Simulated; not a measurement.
**CH₃Si+ (triplet): correlated methods under varied settings**

Aim: run CH₃Si+ (triplet) at one geometry under a spread of methods, basis sets, frozen cores, active spaces and options, and see what each costs and gives.

Program: an electronic-structure code, Gaussian basis. Level of theory: the settings change from run to run. These are calculated values, not measurements.

## Step 1: The system

The geometry is a PBE0/def2-TZVP stationary point (not a proven minimum) of the parent state, kept for this charge and spin.

5 atoms, charge 1, spin multiplicity 3.

Atoms are counted from 1 here; the program's logs count them from 0.

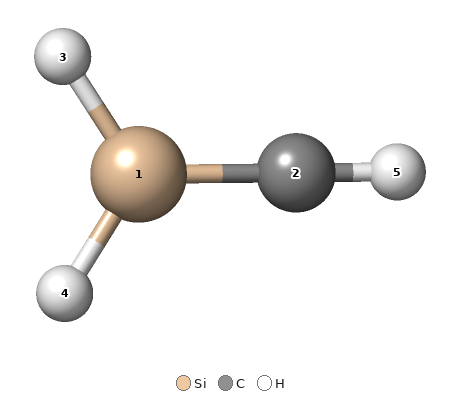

The geometry (silicon light orange, carbon grey, hydrogen white); atoms are numbered from 1 in the order of the file.

As a file:

```
Si    0.00000    0.00000    0.49157
C     0.00000    0.00000   -1.17660
H     0.00000    1.24702    1.28628
H     0.00000   -1.24702    1.28628
H     0.00000    0.00000   -2.24941
```

## Step 2: BCCD on ROHF/cc-pVDZ

The input, in.yaml:

```yaml
crystal:
  periodic: [false, false, false]
  atoms:
    - {symbol: Si, position_ang: [0.000000, 0.000000, 0.491574]}
    - {symbol: C, position_ang: [0.000000, 0.000000, -1.176602]}
    - {symbol: H, position_ang: [0.000000, 1.247023, 1.286284]}
    - {symbol: H, position_ang: [0.000000, -1.247023, 1.286284]}
    - {symbol: H, position_ang: [0.000000, 0.000000, -2.249409]}
basis:
  gaussian: {orbitals: cc-pVDZ}
total_charge: 1
magnetization: {spin_polarized: false, initial_magnetization: 2}
correlation: {method: bccd, electrons: outside_noble_gas, diis_vectors: 1}
```

Command:

```
$ dft run in.yaml --threads 1 --pin off --events-out ev --progress --plain --max-ram 2393MiB
```

The log of the run, cut to the lines that bear on the results:

```text
Functional definition: HF
  name "HF"
  cite "Fock, Z. Phys. 61, 126 (1930) doi:10.1007/BF01340294"
  parent pbe
[...]
446 factors; integrals over basis functions are off by at most 1.2e-3 eV
[...]
mean field -8929.27672532 eV, -328.1448671743 hartree, gradient 1.1e-6 eV, S^2 2.000000; 0 other end points of the search recorded, 0 dependent functions left out
6 core orbitals not correlated: weight in the atoms' cores, before any rotation towards them, 1.000 or more for the frozen orbitals, at most 0.000 for the correlated occupied ones
reference -8929.27672532 eV, -328.1448671743 hartree; 6, 4 occupied and 35, 37 virtual orbitals, 446 factors
second order -4.38867272 eV of doubles, -0.09815419 eV of singles
cycle   1  -5.23153335 eV  change   -7.4e-1 eV  update   6.0e-2
[...]
cycle  12  -5.46992024 eV  change    2.9e-6 eV  update   6.4e-6
Total energy: -8934.74664555 eV, -328.3458830353 hartree
```

Wall time 0.66 s (1 thread of AMD EPYC 9R45, shared host).

From the report: correlation -5.4699 eV; largest double amplitude 0.03.

## Step 3: MRCISD+Q(relaxed)(6,4)/STO-3G

Edit in.yaml of step 2 so:

```diff
@@ -9,5 +9,5 @@
 basis:
-  gaussian: {orbitals: cc-pVDZ}
+  gaussian: {orbitals: STO-3G}
 total_charge: 1
 magnetization: {spin_polarized: false, initial_magnetization: 2}
-correlation: {method: bccd, electrons: outside_noble_gas, diis_vectors: 1}
+correlation: {method: fic_mrcisd_q_relaxed, electrons: all, active_space: {window: {electrons: 6, orbitals: 4}}}
```

The command is unchanged.

The log of the run, cut to the lines that bear on the results:

```text
Functional definition: HF
  name "HF"
  cite "Fock, Z. Phys. 61, 126 (1930) doi:10.1007/BF01340294"
  parent pbe
[...]
194 factors; integrals over basis functions are off by at most 2.7e-5 eV
[...]
mean field -8827.29398394 eV, -324.3970705549 hartree, gradient 6.0e-6 eV, S^2 2.000000; 0 other end points of the search recorded, 0 dependent functions left out
reference -8827.29398394 eV, -324.3970705549 hartree; 12, 10 occupied and 5, 7 virtual orbitals, 194 factors
state -8827.29398394 eV, -324.3970705549 hartree
contracted CI cycle   1: correlation 0.00000000 eV, 0.0000000000 hartree, residual 1.13e1 eV
contracted CI cycle   2: correlation -2.45592612 eV, -0.0902536201 hartree, residual 3.05e0 eV
contracted CI cycle   3: correlation -2.57286410 eV, -0.0945510117 hartree, residual 7.45e-1 eV
contracted CI cycle   4: correlation -2.58335980 eV, -0.0949367218 hartree, residual 2.56e-1 eV
contracted CI cycle   5: correlation -2.58468348 eV, -0.0949853659 hartree, residual 1.20e-1 eV
contracted CI cycle   6: correlation -2.58489606 eV, -0.0949931783 hartree, residual 3.52e-2 eV
contracted CI cycle   7: correlation -2.58491509 eV, -0.0949938775 hartree, residual 9.66e-3 eV
contracted CI cycle   8: correlation -2.58491668 eV, -0.0949939359 hartree, residual 2.92e-3 eV
contracted CI cycle   9: correlation -2.58491680 eV, -0.0949939403 hartree, residual 8.61e-4 eV
state -8827.29398394 eV, -324.3970705549 hartree; corrected -8830.06036912 eV, -324.4987333353 hartree
WARN: 2 active orbitals are nearly empty or full. The corrections depend on them more than the energy does, and are more stable in an active space without them
Total energy: -8830.06036912 eV, -324.4987333353 hartree
```

It took 0.3 s on 1 thread of AMD EPYC 9R45, shared host.

From the report: 4 determinants; active occupations 2.00, 2.00, 1.00, 1.00. The report marks this result as in doubt.

## Step 4: CISD/cc-pVDZ

Edit in.yaml of step 3 so:

```diff
@@ -9,5 +9,6 @@
 basis:
-  gaussian: {orbitals: STO-3G}
+  gaussian: {orbitals: cc-pVDZ}
 total_charge: 1
 magnetization: {spin_polarized: false, initial_magnetization: 2}
-correlation: {method: fic_mrcisd_q_relaxed, electrons: all, active_space: {window: {electrons: 6, orbitals: 4}}}
+correlation: {active_space: {ras: {orbitals: [4, 2, 35], electrons: 10, max_holes: 2, max_particles: 2}, fixed_orbitals: true}}
+accuracy: high
```

Same command.

The log of the run:

```text
Functional definition: HF
  name "HF"
  cite "Fock, Z. Phys. 61, 126 (1930) doi:10.1007/BF01340294"
  parent pbe
  exchange = exact_x
  correlation = 0
1003 factors; integrals over basis functions are off by at most 4.0e-9 eV
mean field evaluation 1: about -8927.1877 eV, gradient 1.9e1 eV
mean field evaluation 2: about -8927.1932 eV, gradient 1.9e1 eV
mean field evaluation 4: about -8929.2465 eV, gradient 2.3e0 eV
mean field evaluation 8: about -8929.2768 eV, gradient 2.6e-4 eV
mean field -8929.27677858 eV, -328.1448691315 hartree, gradient 2.1e-8 eV, S^2 2.000000; 0 other end points of the search recorded, 0 dependent functions left out
reference -8929.27677858 eV, -328.1448691315 hartree; 12, 10 occupied and 35, 37 virtual orbitals, 1003 factors
state -8934.41854919 eV, -328.3338257162 hartree
Total energy: -8934.41854919 eV, -328.3338257162 hartree
```

It took 1.4 s on 1 thread of AMD EPYC 9R45, shared host.

From the report: 45,416 determinants.

## Step 5: HF/6-31G*

Edit in.yaml of step 4 so:

```diff
@@ -9,6 +9,6 @@
 basis:
-  gaussian: {orbitals: cc-pVDZ}
+  gaussian: {orbitals: "6-31G*"}
 total_charge: 1
 magnetization: {spin_polarized: false, initial_magnetization: 2}
-correlation: {active_space: {ras: {orbitals: [4, 2, 35], electrons: 10, max_holes: 2, max_particles: 2}, fixed_orbitals: true}}
-accuracy: high
+hamiltonian: {xc: hf}
+output: {orbitals: {seedname: orbitals}}
```

Launched as before.

The log of the run:

```text
Functional definition: HF
  name "HF"
  cite "Fock, Z. Phys. 61, 126 (1930) doi:10.1007/BF01340294"
  parent pbe
  exchange = exact_x
  correlation = 0
406 factors; integrals over basis functions are off by at most 1.2e-3 eV
mean field evaluation 1: about -8926.9468 eV, gradient 1.8e1 eV
mean field evaluation 2: about -8926.9800 eV, gradient 1.8e1 eV
mean field evaluation 4: about -8928.7536 eV, gradient 2.4e0 eV
mean field evaluation 8: about -8928.7805 eV, gradient 1.3e-1 eV
mean field -8928.78063188 eV, -328.1266360766 hartree, gradient 2.5e-5 eV, S^2 2.000000; 0 other end points of the search recorded, 0 dependent functions left out
reference -8928.78063188 eV, -328.1266360766 hartree; 12, 10 occupied and 28, 30 virtual orbitals, 406 factors
Total energy: -8928.78063188 eV, -328.1266360766 hartree
```

Run time: 0.15 s. Hardware: 1 thread of AMD EPYC 9R45, shared host.

## Step 6: CCSD on UHF/cc-pVDZ

Edit in.yaml of step 5 so:

```diff
@@ -9,6 +9,6 @@
 basis:
-  gaussian: {orbitals: "6-31G*"}
+  gaussian: {orbitals: cc-pVDZ, fitting: {mean_field: def2-universal-jkfit}}
 total_charge: 1
-magnetization: {spin_polarized: false, initial_magnetization: 2}
-hamiltonian: {xc: hf}
-output: {orbitals: {seedname: orbitals}}
+magnetization: {spin_polarized: true, initial_magnetization: 2}
+correlation: {method: ccsd, electrons: outside_noble_gas}
+output: {forces: true}
```

Launched as before.

The log of the run, cut to the lines that bear on the results:

```text
Functional definition: HF
  name "HF"
  cite "Fock, Z. Phys. 61, 126 (1930) doi:10.1007/BF01340294"
  parent pbe
[...]
257 factors; integrals over basis functions are off by at most 3.4e-1 eV
[...]
mean field -8929.45241915 eV, -328.1513238036 hartree, gradient 1.5e-6 eV, S^2 2.017558; 0 other end points of the search recorded, 0 dependent functions left out
6 core orbitals not correlated: weight in the atoms' cores, before any rotation towards them, 1.000 or more for the frozen orbitals, at most 0.000 for the correlated occupied ones
reference -8929.45241915 eV, -328.1513238036 hartree; 6, 4 occupied and 35, 37 virtual orbitals, 257 factors
second order -4.30229032 eV of doubles, -0.00000000 eV of singles
cycle   1  -5.02053454 eV  change   -7.2e-1 eV  update   6.1e-2
[...]
cycle  12  -5.29882158 eV  change   -2.3e-7 eV  update   1.3e-6
[...]
Total energy: -8934.75124073 eV, -328.3460519051 hartree
Atom 0 at     0.000000     0.000000     0.491574 Å, force    -0.000000     0.000000     4.273200 eV/Å
Atom 1 at     0.000000     0.000000    -1.176602 Å, force     0.000000     0.000000    -3.079020 eV/Å
Atom 2 at     0.000000     1.247023     1.286284 Å, force    -0.000000     0.085456    -0.186571 eV/Å
Atom 3 at     0.000000    -1.247023     1.286284 Å, force     0.000000    -0.085456    -0.186571 eV/Å
Atom 4 at     0.000000     0.000000    -2.249409 Å, force    -0.000000     0.000000    -0.821038 eV/Å
Dipole moment:    -0.000000    -0.000000     0.011495 e Å
```

Run time: 0.72 s. Hardware: 1 thread of AMD EPYC 9R45, shared host.

From the report: ⟨S²⟩ of the determinant 2.018 (pure triplet: 2.00); correlation -5.2988 eV; T1 0.016; largest double amplitude 0.03.

## Step 7: HF/def2-mTZVP

Edit in.yaml of step 6 so:

```diff
@@ -9,6 +9,6 @@
 basis:
-  gaussian: {orbitals: cc-pVDZ, fitting: {mean_field: def2-universal-jkfit}}
+  gaussian: {orbitals: def2-mTZVP}
 total_charge: 1
-magnetization: {spin_polarized: true, initial_magnetization: 2}
-correlation: {method: ccsd, electrons: outside_noble_gas}
-output: {forces: true}
+magnetization: {spin_polarized: false, initial_magnetization: 2}
+hamiltonian: {xc: hf}
+output: {orbitals: {seedname: orbitals}}
```

The command is unchanged.

The log of the run:

```text
Functional definition: HF
  name "HF"
  cite "Fock, Z. Phys. 61, 126 (1930) doi:10.1007/BF01340294"
  parent pbe
  exchange = exact_x
  correlation = 0
467 factors; integrals over basis functions are off by at most 1.2e-3 eV
mean field evaluation 1: about -8926.8538 eV, gradient 2.3e1 eV
mean field evaluation 2: about -8926.8574 eV, gradient 2.3e1 eV
mean field evaluation 4: about -8929.4117 eV, gradient 2.7e0 eV
mean field evaluation 8: about -8929.4541 eV, gradient 4.1e-4 eV
mean field -8929.45412450 eV, -328.1513864740 hartree, gradient 8.4e-6 eV, S^2 2.000000; 0 other end points of the search recorded, 0 dependent functions left out
reference -8929.45412450 eV, -328.1513864740 hartree; 12, 10 occupied and 38, 40 virtual orbitals, 467 factors
Total energy: -8929.45412450 eV, -328.1513864740 hartree
```

It took 0.15 s on 1 thread of AMD EPYC 9R45, shared host.

## Step 8: BCCD(T) on UHF/6-31G

Edit in.yaml of step 7 so:

```diff
@@ -9,6 +9,6 @@
 basis:
-  gaussian: {orbitals: def2-mTZVP}
+  gaussian: {orbitals: 6-31G}
 total_charge: 1
-magnetization: {spin_polarized: false, initial_magnetization: 2}
-hamiltonian: {xc: hf}
-output: {orbitals: {seedname: orbitals}}
+magnetization: {spin_polarized: true, initial_magnetization: 2}
+correlation: {method: bccd_t, electrons: valence}
+output: {forces: true}
```

Same command.

The log of the run, cut to the lines that bear on the results:

```text
Functional definition: HF
  name "HF"
  cite "Fock, Z. Phys. 61, 126 (1930) doi:10.1007/BF01340294"
  parent pbe
[...]
363 factors; integrals over basis functions are off by at most 2.4e-4 eV
[...]
mean field -8927.18134061 eV, -328.0678632064 hartree, gradient 2.9e-6 eV, S^2 2.021162; 0 other end points of the search recorded, 0 dependent functions left out
6 core orbitals not correlated: weight in the atoms' cores, before any rotation towards them, 1.000 or more for the frozen orbitals, at most 0.000 for the correlated occupied ones
reference -8927.18134061 eV, -328.0678632064 hartree; 6, 4 occupied and 16, 18 virtual orbitals, 363 factors
second order -2.45200401 eV of doubles, -0.00000000 eV of singles
cycle   1  -2.94668138 eV  change   -4.9e-1 eV  update   6.0e-2
[...]
cycle  12  -3.20100017 eV  change   -2.5e-6 eV  update   1.5e-6
perturbative correction -0.06045430 eV, -0.0022216545 hartree
[...]
Total energy: -8930.44279507 eV, -328.1877194473 hartree
Atom 0 at     0.000000     0.000000     0.491574 Å, force     0.000000     0.000000     5.093426 eV/Å
Atom 1 at     0.000000     0.000000    -1.176602 Å, force    -0.000000     0.000000    -4.623496 eV/Å
Atom 2 at     0.000000     1.247023     1.286284 Å, force     0.000000     0.436915     0.048128 eV/Å
Atom 3 at     0.000000    -1.247023     1.286284 Å, force    -0.000000    -0.436915     0.048128 eV/Å
Atom 4 at     0.000000     0.000000    -2.249409 Å, force     0.000000     0.000000    -0.566185 eV/Å
Dipole moment:     0.000000    -0.000000     0.067107 e Å
```

It took 0.51 s on 1 thread of AMD EPYC 9R45, shared host.

From the report: ⟨S²⟩ of the determinant 2.021 (pure triplet: 2.00); correlation -3.2615 eV; largest double amplitude 0.04.

## Step 9: CCSD/6-31G

Edit in.yaml of step 8 so:

```diff
@@ -12,3 +12,3 @@
 magnetization: {spin_polarized: true, initial_magnetization: 2}
-correlation: {method: bccd_t, electrons: valence}
-output: {forces: true}
+hamiltonian: {xc: {name: PBE}}
+correlation: {method: ccsd, electrons: outside_noble_gas}
```

The command is unchanged.

The log of the run, cut to the lines that bear on the results:

```text
Functional definition: PBE
  name "PBE"
  cite "Perdew, Burke & Ernzerhof, Phys. Rev. Lett. 77, 3865 (1996) doi:10.1103/PhysRevLett.77.3865"
  parent pbe
[...]
363 factors; integrals over basis functions are off by at most 2.4e-4 eV
[...]
mean field -8943.32306947 eV, -328.6610608009 hartree, gradient 3.9e-6 eV, S^2 2.005712; 2 other end points of the search recorded, 0 dependent functions left out
6 core orbitals not correlated: weight in the atoms' cores, before any rotation towards them, 1.000 or more for the frozen orbitals, at most 0.000 for the correlated occupied ones
reference -8926.68539337 eV, -328.0496374817 hartree; 6, 4 occupied and 16, 18 virtual orbitals, 363 factors
second order -2.71933344 eV of doubles, -0.27033906 eV of singles
cycle   1  -3.37693829 eV  change   -3.9e-1 eV  update   5.4e-2
[...]
cycle   9  -3.60022852 eV  change    1.7e-6 eV  update   1.0e-5
Total energy: -8930.28562189 eV, -328.1819434395 hartree
```

It took 0.57 s on 1 thread of AMD EPYC 9R45, shared host.

From the report: ⟨S²⟩ of the determinant 2.006 (pure triplet: 2.00); correlation -3.6002 eV; T1 0.025; largest double amplitude 0.04. The orbitals are Kohn-Sham ones, so correlation energy and T1 don't compare with those on Hartree-Fock orbitals.

## Step 10: CCSD on UHF/cc-pVDZ

Edit in.yaml of step 9 so:

```diff
@@ -9,6 +9,7 @@
 basis:
-  gaussian: {orbitals: 6-31G}
+  gaussian: {orbitals: cc-pVDZ}
 total_charge: 1
 magnetization: {spin_polarized: true, initial_magnetization: 2}
-hamiltonian: {xc: {name: PBE}}
 correlation: {method: ccsd, electrons: outside_noble_gas}
+scf: {lower_state_search: off}
+output: {forces: true}
```

Launched as before.

The log of the run, cut to the lines that bear on the results:

```text
Functional definition: HF
  name "HF"
  cite "Fock, Z. Phys. 61, 126 (1930) doi:10.1007/BF01340294"
  parent pbe
[...]
446 factors; integrals over basis functions are off by at most 1.2e-3 eV
[...]
mean field -8929.45266241 eV, -328.1513327431 hartree, gradient 1.9e-6 eV, S^2 2.017554; 0 other end points of the search recorded, 0 dependent functions left out
6 core orbitals not correlated: weight in the atoms' cores, before any rotation towards them, 1.000 or more for the frozen orbitals, at most 0.000 for the correlated occupied ones
reference -8929.45266241 eV, -328.1513327431 hartree; 6, 4 occupied and 35, 37 virtual orbitals, 446 factors
second order -4.30882535 eV of doubles, -0.00000000 eV of singles
cycle   1  -5.02383556 eV  change   -7.2e-1 eV  update   6.1e-2
[...]
cycle  12  -5.30060631 eV  change   -1.7e-7 eV  update   1.3e-6
[...]
Total energy: -8934.75326872 eV, -328.3461264322 hartree
Atom 0 at     0.000000     0.000000     0.491574 Å, force     0.000000    -0.000000     4.274814 eV/Å
Atom 1 at     0.000000     0.000000    -1.176602 Å, force    -0.000000     0.000000    -3.077996 eV/Å
Atom 2 at     0.000000     1.247023     1.286284 Å, force     0.000000     0.084501    -0.187382 eV/Å
Atom 3 at     0.000000    -1.247023     1.286284 Å, force     0.000000    -0.084501    -0.187382 eV/Å
Atom 4 at     0.000000     0.000000    -2.249409 Å, force     0.000000     0.000000    -0.822054 eV/Å
Dipole moment:     0.000000     0.000000     0.011406 e Å
Checks for a lower state left out: starts, cluster_reference, orbital_swaps, neighbouring_geometries, increment
```

It took 0.97 s on 1 thread of AMD EPYC 9R45, shared host.

From the report: ⟨S²⟩ of the determinant 2.018 (pure triplet: 2.00); correlation -5.3006 eV; T1 0.016; largest double amplitude 0.03.

## Step 11: All runs side by side

Where basis and cores are those of an earlier UCCSDT(Q)/cc-pVDZ run (-8934.9033 eV), and the state is the same kind, the miss against it is given. † marks a result that the program doubts.

```tsv
level	correlated	functions	energy (eV)	from UCCSDT(Q) (meV)	time
BCCD on ROHF/cc-pVDZ	outside noble gas	47	-8934.7466	156.7	0.66 s
MRCISD+Q(relaxed)(6,4)/STO-3G †	all	17	-8830.0604		0.3 s
CISD/cc-pVDZ	outside noble gas	47	-8934.4185	484.8	1.4 s
HF/6-31G*		40	-8928.7806		0.15 s
CCSD on UHF/cc-pVDZ	outside noble gas	47	-8934.7512	152.1	0.72 s
HF/def2-mTZVP		50	-8929.4541		0.15 s
BCCD(T) on UHF/6-31G	valence	28	-8930.4428		0.51 s
CCSD/6-31G (on PBE orbitals)	outside noble gas	28	-8930.2856		0.57 s
CCSD on UHF/cc-pVDZ	outside noble gas	47	-8934.7533	150.1	0.97 s
```

## Step 12: Summary of results

| quantity | value |
| --- | --- |
| runs | 9 |
| quickest | HF/6-31G*, 0.15 s |
| slowest | CISD/cc-pVDZ, 1.4 s |

**Reading.** Total energies in different bases, with other cores or another treatment of relativity can't be set against each other. CISD/cc-pVDZ took 9 times as long as HF/6-31G*; the jobs differ in more than the method. Among the correlated runs with a miss given, it spans +150 to +485 meV.
